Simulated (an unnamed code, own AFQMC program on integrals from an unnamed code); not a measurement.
**W₂ (singlet): AFQMC on the coupled-cluster ladder at distance W1–W2 = 1.991 Å, def2-SVP**

How near does AFQMC come to the top of the ladder for W₂ (singlet)?

Program: unnamed code, Gaussian basis, and an in-house AFQMC program on its integrals; all values are calculated. Level of theory: def2-SVP, frozen cores. These are calculated values, not measurements.

Plan: CCSD(T) on RHF; CCSDT(Q) on RHF; PBE (unrestricted); r2SCAN (unrestricted); PBE0 (unrestricted); B3LYP (unrestricted); wB97M-V (unrestricted); B2PLYP (unrestricted); Phaseless AFQMC, single-determinant trial on RHF; Free-projection AFQMC, CISD trial on RHF; UHF; CCSD(T) on UHF; CCSDT(Q) on UHF; Phaseless AFQMC, single-determinant trial on UHF; Free-projection AFQMC, CISD trial on UHF.

27 further runs of the same task are left out: 17 that didn't finish, 10 set aside as unsound or not needed.

## (1) The system

The geometry derives from a PBE0/def2-TZVP stationary point (not a proven minimum). One bond is set to the value named and the two fragments are kept rigid. No spin-orbit coupling is included. Elements past krypton take def2 core potentials.

2 atoms, charge 0, spin multiplicity 1.

Atoms are counted from 1 here; the program's logs count them from 0.

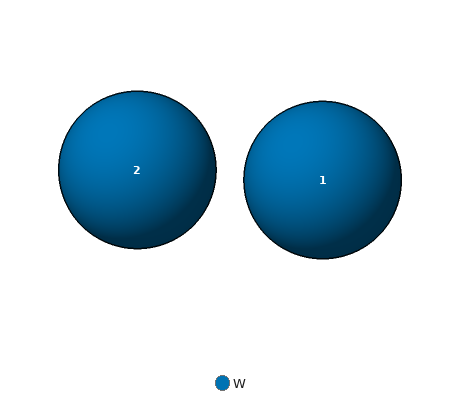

The structure; tungsten blue; atoms are numbered from 1 in the order of the file.

## (2) CCSD(T) on RHF

File in.yaml:

```yaml
crystal:
  periodic: [false, false, false]
  atoms:
    - {symbol: W, position_ang: [0.000000, 0.000000, 0.000000]}
    - {symbol: W, position_ang: [0.000000, 0.000000, 1.991200]}
basis:
  gaussian: {orbitals: def2-SVP}
magnetization: {spin_polarized: false}
correlation: {method: ccsd_t, electrons: outside_noble_gas, hamiltonian_folder: ham}
```

Launch:

```console
dft run in.yaml --threads 1 --pin off --events-out ev --progress --plain --max-ram 16896MiB --backend cuda --devices 0, --max-vram 18GiB
```

Log, shortened:

```text
Functional definition: HF
  name "HF"
  cite "Fock, Z. Phys. 61, 126 (1930) doi:10.1007/BF01340294"
  parent pbe
[...]
634 factors; integrals over basis functions are off by at most 9.2e-4 eV
[...]
mean field -3604.30969741 eV, -132.4559382910 hartree, gradient 9.1e-6 eV, S^2 0.000000; 17 other end points of the search recorded, 0 dependent functions left out; unrestricted orbitals would lower it
[...]
determinant -3604.30969741 eV, -132.4559382910 hartree, with singles and doubles -3616.60422934 eV, -132.9077540060 hartree
determinant -3603.29966725 eV, -132.4188203673 hartree, with singles and doubles -3615.77060589 eV, -132.8771189090 hartree
determinant -3602.84165966 eV, -132.4019888987 hartree, with singles and doubles -3612.04342742 eV, -132.7401476268 hartree
determinant -3602.73471412 eV, -132.3980587224 hartree, with singles and doubles -3613.61516375 eV, -132.7979078713 hartree
determinant -3596.56642677 eV, -132.1713783435 hartree, with singles and doubles -3605.26307351 eV, -132.4909742163 hartree
determinant -3592.41087766 eV, -132.0186647304 hartree, with singles and doubles -3600.27203819 eV, -132.3075570515 hartree
determinant -3592.21691856 eV, -132.0115368650 hartree, with singles and doubles -3600.40581938 eV, -132.3124734194 hartree
determinant -3604.30969741 eV, -132.4559382910 hartree, with singles and doubles -3616.46894229 eV, -132.9027822983 hartree
determinant -3603.29966725 eV, -132.4188203673 hartree, with singles and doubles -3616.03225141 eV, -132.8867342045 hartree
unrestricted determinant -3608.13247020 eV, -132.5964225999 hartree, S^2 3.5841
8 core orbitals not correlated: weight in the atoms' cores, before any rotation towards them, 0.996 or more for the frozen orbitals, at most 0.003 for the correlated occupied ones
reference -3603.29966725 eV, -132.4188203673 hartree; 6, 6 occupied and 50, 50 virtual orbitals, 634 factors
second order -21.60536309 eV of doubles, -0.00000000 eV of singles
cycle   1  -12.73257752 eV  change    6.6e-6 eV  update   1.1e-6
perturbative correction -1.45789273 eV, -0.0535765698 hartree
WARN: the results are in doubt because among natural orbitals full CI differs from the method by -0.258 eV
Total energy: -3617.49013750 eV, -132.9403105304 hartree
In doubt: among natural orbitals full CI differs from the method by -0.258 eV
```

It took 9 s on 1 × NVIDIA H100 80GB HBM3 with 1 thread of AMD EPYC 7R13 (Zen 3), shared host; peak host memory 1.6 GiB.

From the report: correlation -14.1905 eV; T1 0.037; largest double amplitude 0.15. The program marks this result as in doubt; its last lines say why.

This run also writes the integrals to the folder ham.

## (3) CCSDT(Q) on RHF

in.yaml, as its differences from that of step 2:

```diff
@@ -8,2 +8,2 @@
 magnetization: {spin_polarized: false}
-correlation: {method: ccsd_t, electrons: outside_noble_gas, hamiltonian_folder: ham}
+correlation: {method: ccsdt_q, electrons: outside_noble_gas}
```

Same command.

Log, shortened:

```text
Functional definition: HF
  name "HF"
  cite "Fock, Z. Phys. 61, 126 (1930) doi:10.1007/BF01340294"
  parent pbe
[...]
1181 factors; integrals over basis functions are off by at most 1.7e-7 eV
[...]
mean field -3604.30984571 eV, -132.4559437409 hartree, gradient 9.2e-6 eV, S^2 0.000000; 17 other end points of the search recorded, 0 dependent functions left out; unrestricted orbitals would lower it
[...]
determinant -3604.30984571 eV, -132.4559437409 hartree, with singles and doubles -3616.60433626 eV, -132.9077579350 hartree
determinant -3603.29982555 eV, -132.4188261846 hartree, with singles and doubles -3615.77072537 eV, -132.8771233001 hartree
determinant -3602.84180172 eV, -132.4019941193 hartree, with singles and doubles -3612.04356592 eV, -132.7401527166 hartree
[...]
determinant -3592.21704977 eV, -132.0115416869 hartree, with singles and doubles -3600.40594750 eV, -132.3124781277 hartree
determinant -3604.30984571 eV, -132.4559437409 hartree, with singles and doubles -3616.46905751 eV, -132.9027865326 hartree
determinant -3603.29982555 eV, -132.4188261846 hartree, with singles and doubles -3616.03236568 eV, -132.8867384041 hartree
unrestricted determinant -3608.13258019 eV, -132.5964266418 hartree, S^2 3.5841
8 core orbitals not correlated: weight in the atoms' cores, before any rotation towards them, 0.996 or more for the frozen orbitals, at most 0.003 for the correlated occupied ones
reference -3603.29982555 eV, -132.4188261846 hartree; 6, 6 occupied and 50, 50 virtual orbitals, 1181 factors
second order -21.60534050 eV of doubles, -0.00000000 eV of singles
cycle   1  -6.29330327 eV  change     1.5e1 eV  update   8.1e-1
[...]
cycle  24  -13.89173533 eV  change   -3.7e-7 eV  update   2.6e-7
perturbative correction -0.78094509 eV, -0.0286992027 hartree
Total energy: -3617.97250597 eV, -132.9580372445 hartree
```

It took 12 s on 1 × NVIDIA H100 80GB HBM3 with 1 thread of AMD EPYC 7R13 (Zen 3), shared host; peak host memory 1.6 GiB.

From the report: correlation -14.6727 eV; T1 0.032; largest double amplitude 0.18.

## (4) PBE (unrestricted)

File in.yaml:

```yaml
crystal:
  periodic: [false, false, false]
  atoms:
    - {symbol: W, position_ang: [0.000000, 0.000000, 0.000000]}
    - {symbol: W, position_ang: [0.000000, 0.000000, 1.991200]}
basis:
  gaussian: {orbitals: def2-SVP}
magnetization: {spin_polarized: true, initial_magnetization: 0}
hamiltonian: {xc: {name: PBE}}
output: {orbitals: {seedname: orbitals}}
```

Launch:

```console
dft run in.yaml --threads 1 --pin off --events-out ev --progress --plain --max-ram 5632MiB --backend cpu
```

Log, shortened:

```text
Functional definition: PBE
  name "PBE"
  cite "Perdew, Burke & Ernzerhof, Phys. Rev. Lett. 77, 3865 (1996) doi:10.1103/PhysRevLett.77.3865"
  parent pbe
[...]
614 factors; their error is unknown
[...]
mean field -3648.69266402 eV, -134.0869822299 hartree, gradient 1.9e-5 eV, S^2 0.542555; 22 other end points of the search recorded, 0 dependent functions left out
reference -3648.69269407 eV, -134.0869833345 hartree; 14, 14 occupied and 50, 50 virtual orbitals, 614 factors
Total energy: -3648.69269407 eV, -134.0869833345 hartree
```

It took 31 s on 1 thread of AMD EPYC 7R13 (Zen 3), shared host; peak memory 1.6 GiB.

From the report: ⟨S²⟩ of the determinant 0.543 (pure singlet: 0.00). The determinant is far from a pure spin state, so its energy mixes those of several spin states (harmless only where they are near-degenerate, as at dissociation).

## (5) r2SCAN (unrestricted)

in.yaml, as its differences from that of step 4:

```diff
@@ -8,3 +8,2 @@
 magnetization: {spin_polarized: true, initial_magnetization: 0}
-hamiltonian: {xc: {name: PBE}}
-output: {orbitals: {seedname: orbitals}}
+hamiltonian: {xc: {name: r2SCAN}}
```

The command is unchanged.

Log, shortened:

```text
Functional definition: r2SCAN
  name "r2SCAN"
  cite "Furness, Kaplan, Ning, Perdew & Sun, J. Phys. Chem. Lett. 11, 8208 (2020) doi:10.1021/acs.jpclett.0c02405"
  cite "Furness, Kaplan, Ning, Perdew & Sun, J. Phys. Chem. Lett. 11, 9248 (2020) doi:10.1021/acs.jpclett.0c03077"
  parent r2scan
[...]
614 factors; their error is unknown
[...]
mean field -3647.76902930 eV, -134.0530392801 hartree, gradient 2.3e-5 eV, S^2 1.618653; 22 other end points of the search recorded, 0 dependent functions left out
reference -3647.76904954 eV, -134.0530400239 hartree; 14, 14 occupied and 50, 50 virtual orbitals, 614 factors
Total energy: -3647.76904954 eV, -134.0530400239 hartree
```

Wall time 66 s (1 thread of AMD EPYC 7R13 (Zen 3), shared host); peak memory 1.6 GiB.

From the report: ⟨S²⟩ of the determinant 1.619 (pure singlet: 0.00). The determinant is far from a pure spin state, so its energy mixes those of several spin states (harmless only where they are near-degenerate, as at dissociation).

## (6) PBE0 (unrestricted)

in.yaml, as its differences from that of step 5:

```diff
@@ -8,2 +8,3 @@
 magnetization: {spin_polarized: true, initial_magnetization: 0}
-hamiltonian: {xc: {name: r2SCAN}}
+hamiltonian: {xc: {name: PBE0}}
+output: {orbitals: {seedname: orbitals}}
```

The command is unchanged.

Log, shortened:

```text
Functional definition: PBE0
  name "PBE0"
  cite "Adamo & Barone, J. Chem. Phys. 110, 6158 (1999) doi:10.1063/1.478522"
  cite "Perdew, Burke & Ernzerhof, Phys. Rev. Lett. 77, 3865 (1996) doi:10.1103/PhysRevLett.77.3865"
  parent pbe
[...]
634 factors; integrals over basis functions are off by at most 9.2e-4 eV
[...]
mean field -3645.15412019 eV, -133.9569431427 hartree, gradient 1.4e-5 eV, S^2 1.609761; 10 other end points of the search recorded, 0 dependent functions left out
reference -3645.15414309 eV, -133.9569439844 hartree; 14, 14 occupied and 50, 50 virtual orbitals, 634 factors
Total energy: -3645.15414309 eV, -133.9569439844 hartree
```

Wall time 17 s (1 thread of AMD EPYC 7R13 (Zen 3), shared host); peak memory 1.6 GiB.

From the report: ⟨S²⟩ of the determinant 1.610 (pure singlet: 0.00). The determinant is far from a pure spin state, so its energy mixes those of several spin states (harmless only where they are near-degenerate, as at dissociation).

## (7) B3LYP (unrestricted)

in.yaml, as its differences from that of step 6:

```diff
@@ -8,3 +8,2 @@
 magnetization: {spin_polarized: true, initial_magnetization: 0}
-hamiltonian: {xc: {name: PBE0}}
-output: {orbitals: {seedname: orbitals}}
+hamiltonian: {xc: {name: B3LYP}}
```

Same command.

Log, shortened:

```text
Functional definition: B3LYP
  name "B3LYP"
  cite "Stephens, Devlin, Chabalowski & Frisch, J. Phys. Chem. 98, 11623 (1994) doi:10.1021/j100096a001"
  cite "Becke, Phys. Rev. A 38, 3098 (1988) doi:10.1103/PhysRevA.38.3098"
  cite "Lee, Yang & Parr, Phys. Rev. B 37, 785 (1988) doi:10.1103/PhysRevB.37.785"
  cite "Vosko, Wilk & Nusair, Can. J. Phys. 58, 1200 (1980) doi:10.1139/p80-159"
[...]
634 factors; integrals over basis functions are off by at most 9.2e-4 eV
[...]
mean field -3647.03217999 eV, -134.0259605675 hartree, gradient 1.9e-5 eV, S^2 1.041915; 15 other end points of the search recorded, 0 dependent functions left out
reference -3647.03234882 eV, -134.0259667720 hartree; 14, 14 occupied and 50, 50 virtual orbitals, 634 factors
Total energy: -3647.03234882 eV, -134.0259667720 hartree
```

Wall time 22 s (1 thread of AMD EPYC 7R13 (Zen 3), shared host); peak memory 1.6 GiB.

From the report: ⟨S²⟩ of the determinant 1.042 (pure singlet: 0.00). The determinant is far from a pure spin state, so its energy mixes those of several spin states (harmless only where they are near-degenerate, as at dissociation).

## (8) wB97M-V (unrestricted)

in.yaml, as its differences from that of step 7:

```diff
@@ -8,2 +8,3 @@
 magnetization: {spin_polarized: true, initial_magnetization: 0}
-hamiltonian: {xc: {name: B3LYP}}
+hamiltonian: {xc: {name: wB97M-V}}
+output: {orbitals: {seedname: orbitals}}
```

Same command.

Log, shortened:

```text
Functional definition: wB97M-V
  name "wB97M-V"
  cite "Mardirossian & Head-Gordon, J. Chem. Phys. 144, 214110 (2016) doi:10.1063/1.4952647"
  cite "Becke, J. Chem. Phys. 107, 8554 (1997) doi:10.1063/1.475007"
  cite "Vydrov & Van Voorhis, J. Chem. Phys. 133, 244103 (2010) doi:10.1063/1.3521275"
  # Of w^i u^j: cxij and so on, Table III.
[...]
  gx(w, u) = 1 - cx + cx01*u + cx10*w
  gss(w, u) = css00 + css04*u^4 + css10*w + css20*w^2 + css43*w^4*u^3
  gos(w, u) = cos00 + cos10*w + (cos20 + cos21*u)*w^2 + (cos60 + cos61*u)*w^6
[...]
      + integral(e_c_pw_mod_opposite_spin*gos(b97_w_opposite, b97_u_opposite)) + vv10(b, c)
644 factors; their error is unknown
150 factors; integrals over basis functions are off by at most 6.8e-4 eV
[...]
mean field -3639.64683939 eV, -133.7545543064 hartree, gradient 2.6e-5 eV, S^2 1.585685; 15 other end points of the search recorded, 0 dependent functions left out
reference -3639.64687402 eV, -133.7545555791 hartree; 14, 14 occupied and 50, 50 virtual orbitals, 644 factors
Total energy: -3639.64687402 eV, -133.7545555791 hartree
```

It took 1.7 min on 1 thread of AMD EPYC 7R13 (Zen 3), shared host; peak memory 1.6 GiB.

From the report: ⟨S²⟩ of the determinant 1.586 (pure singlet: 0.00). The determinant is far from a pure spin state, so its energy mixes those of several spin states (harmless only where they are near-degenerate, as at dissociation).

## (9) B2PLYP (unrestricted)

in.yaml, as its differences from that of step 8:

```diff
@@ -8,3 +8,3 @@
 magnetization: {spin_polarized: true, initial_magnetization: 0}
-hamiltonian: {xc: {name: wB97M-V}}
-output: {orbitals: {seedname: orbitals}}
+hamiltonian: {xc: {name: B2PLYP}}
+correlation: {electrons: outside_noble_gas}
```

Launched as before.

Log, shortened:

```text
Functional definition: B2PLYP
  name "B2PLYP"
  cite "Grimme, J. Chem. Phys. 124, 034108 (2006) doi:10.1063/1.2148954"
  cite "Becke, Phys. Rev. A 38, 3098 (1988) doi:10.1103/PhysRevA.38.3098"
  cite "Lee, Yang & Parr, Phys. Rev. B 37, 785 (1988) doi:10.1103/PhysRevB.37.785"
[...]
634 factors; integrals over basis functions are off by at most 9.2e-4 eV
[...]
mean field -3630.96472486 eV, -133.4354924822 hartree, gradient 6.7e-6 eV, S^2 2.135093; 11 other end points of the search recorded, 0 dependent functions left out
8 core orbitals not correlated: weight in the atoms' cores, before any rotation towards them, 0.996 or more for the frozen orbitals, at most 0.002 for the correlated occupied ones
reference -3630.96483024 eV, -133.4354963550 hartree; 6, 6 occupied and 50, 50 virtual orbitals, 634 factors
second order -14.42265641 eV of doubles, -0.00000000 eV of singles
Total energy: -3634.85894747 eV, -133.5786025237 hartree
```

Run time: 23 s. Hardware: 1 thread of AMD EPYC 7R13 (Zen 3), shared host; peak memory 1.6 GiB.

From the report: ⟨S²⟩ of the determinant 2.135 (pure singlet: 0.00). The determinant is far from a pure spin state, so its energy mixes those of several spin states (harmless only where they are near-degenerate, as at dissociation).

## (10) Phaseless AFQMC, single-determinant trial on RHF

It reads the integrals that the CCSD(T) run on this determinant wrote.

Launch:

```console
afqmc ham --method phaseless --trial hf --walkers 4000 --populations 20 --least-time 40 --time-step 0.005 --steps-per-block 20 --equilibration-blocks 160 --max-blocks 4000 --target-error 0.0010500000000000002 --factor-cut 1e-05 --seed 951 --taylor-order 6
```

Log:

```text
orbitals 56  electrons 6 6  factors 498 of 634
reference energy -132.41882037 Eh
CCSD correlation -0.46791352 Eh in 13 cycles, weight of the determinant in the CISD state 0.7380
energy of the start -132.418820 Eh
 block  time / (1/Eh)  mean weight  energy / Eh
     1     0.100  1.0018  -132.509202
     2     0.200  1.0026  -132.578052
     3     0.300  1.0028  -132.633848
     4     0.400  1.0024  -132.673479
     5     0.500  1.0027  -132.705773
     6     0.600  1.0021  -132.734984
     7     0.700  1.0022  -132.755962
     8     0.800  1.0016  -132.778132
     9     0.900  1.0011  -132.793641
    10     1.000  1.0014  -132.814765
    16     1.600  1.0006  -132.866001
    31     3.100  0.9997  -132.915366
    46     4.600  0.9996  -132.937539
    61     6.100  0.9992  -132.909884
    76     7.600  0.9998  -132.899560
    91     9.100  1.0001  -132.942074
   106    10.600  1.0001  -132.950815
   121    12.100  1.0003  -132.948823
   136    13.600  0.9998  -132.930456
   151    15.100  0.9996  -132.935643
   166    16.600  0.9999  -132.927939
   181    18.100  1.0007  -132.904629
   196    19.600  1.0002  -132.899992
   211    21.100  0.9998  -132.896108
   226    22.600  1.0003  -132.911520
   241    24.100  0.9997  -132.908490
   256    25.600  0.9999  -132.901517
   271    27.100  1.0010  -132.935859
   286    28.600  0.9995  -132.906864
   301    30.100  1.0000  -132.918496
   316    31.600  1.0002  -132.938739
   331    33.100  0.9994  -132.904007
   346    34.600  1.0001  -132.932322
   361    36.100  0.9996  -132.905006
   376    37.600  1.0001  -132.930191
   391    39.100  1.0002  -132.935602
   406    40.600  0.9998  -132.913684
   421    42.100  0.9996  -132.919504
   436    43.600  0.9997  -132.947112
   451    45.100  0.9999  -132.898923
   466    46.600  1.0000  -132.913559
   481    48.100  1.0000  -132.894825
   496    49.600  1.0004  -132.908066
   511    51.100  1.0002  -132.918165
   526    52.600  1.0001  -132.910244
   541    54.100  0.9998  -132.915004
   556    55.600  0.9995  -132.897245
   571    57.100  1.0004  -132.941085
   586    58.600  1.0000  -132.920676
   601    60.100  0.9998  -132.899148
   616    61.600  0.9995  -132.902259
   631    63.100  0.9998  -132.911846
error from the spread of 20 populations
energy -132.915951 +/- 0.002595 Eh
```

Energy -3616.8273 ± 0.0706 eV. Caveats: constraint bias not in the error; error above the target; large difference.

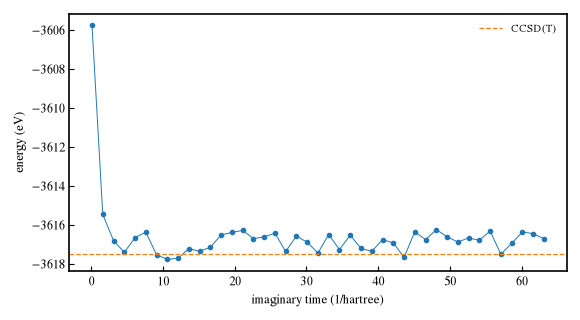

Block energies along the walk.

## (11) Free-projection AFQMC, CISD trial on RHF

It reads the integrals that the CCSD(T) run on this determinant wrote.

Launch:

```console
afqmc ham --method free --trial cisd --walkers 4000 --time-step 0.03 --max-blocks 4000 --target-error 0.00042 --factor-cut 1e-05 --seed 4015 --times 0,0.21,0.42,0.81,1.2,1.8,2.4,3 --taylor-order 8
```

Log:

```text
orbitals 56  electrons 6 6  factors 498 of 634
reference energy -132.41882037 Eh
CCSD correlation -0.46791352 Eh in 13 cycles, weight of the determinant in the CISD state 0.7380
repeat  energy at the last time / Eh  error
    10  -132.941617  0.002154
    20  -132.941143  0.001449
    30  -132.941697  0.001015
    40  -132.941730  0.000862
    50  -132.941156  0.000816
    60  -132.940357  0.000749
time / (1/Eh)  energy / Eh  error  mean overlap
  0.00  -132.887858  0.000699  1.3560
  0.21  -132.905683  0.000557  1.3579
  0.42  -132.915623  0.000460  1.3659
  0.81  -132.926571  0.000402  1.3850
  1.20  -132.932070  0.000468  1.4097
  1.80  -132.937098  0.000520  1.4451
  2.40  -132.939511  0.000585  1.4883
  3.00  -132.940232  0.000740  1.5361
energy -132.940232 +/- 0.000740 Eh
```

Hardware: 1 × NVIDIA H100 80GB HBM3 with 2 threads of AMD EPYC 7R13 (Zen 3), shared host.

Energy -3617.4880 ± 0.0201 eV. The run doesn't count as converged. Caveats: remainder of the start not in the error; start not forgotten; error above the target; large difference.

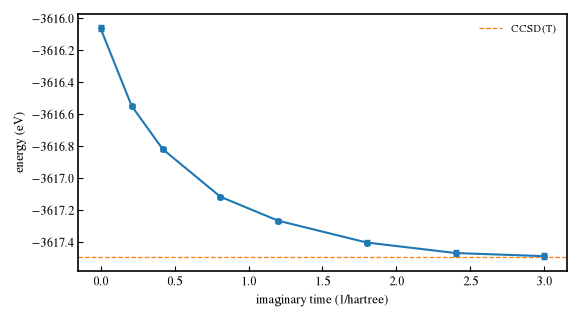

Energy against projection time, with error bars.

## (12) UHF

in.yaml, as its differences from that of step 9:

```diff
@@ -8,3 +8,3 @@
 magnetization: {spin_polarized: true, initial_magnetization: 0}
-hamiltonian: {xc: {name: B2PLYP}}
-correlation: {electrons: outside_noble_gas}
+hamiltonian: {xc: hf}
+output: {orbitals: {seedname: orbitals}}
```

Launch:

```console
dft run in.yaml --threads 1 --pin off --events-out ev --progress --plain --max-ram 16896MiB --backend cuda --devices 0, --max-vram 18GiB
```

Log, shortened:

```text
Functional definition: HF
  name "HF"
  cite "Fock, Z. Phys. 61, 126 (1930) doi:10.1007/BF01340294"
  parent pbe
[...]
634 factors; integrals over basis functions are off by at most 9.2e-4 eV
[...]
mean field -3608.13247020 eV, -132.5964225999 hartree, gradient 1.5e-5 eV, S^2 3.584123; 10 other end points of the search recorded, 0 dependent functions left out
reference -3608.13247020 eV, -132.5964225999 hartree; 14, 14 occupied and 50, 50 virtual orbitals, 634 factors
Total energy: -3608.13247020 eV, -132.5964225999 hartree
```

Wall time 7.5 s (1 × NVIDIA H100 80GB HBM3 with 1 thread of AMD EPYC 7R13 (Zen 3), shared host); peak host memory 1.6 GiB.

From the report: ⟨S²⟩ of the determinant 3.584 (pure singlet: 0.00). The determinant is far from a pure spin state, so its energy mixes those of several spin states (harmless only where they are near-degenerate, as at dissociation).

[end of part 1 of 2]
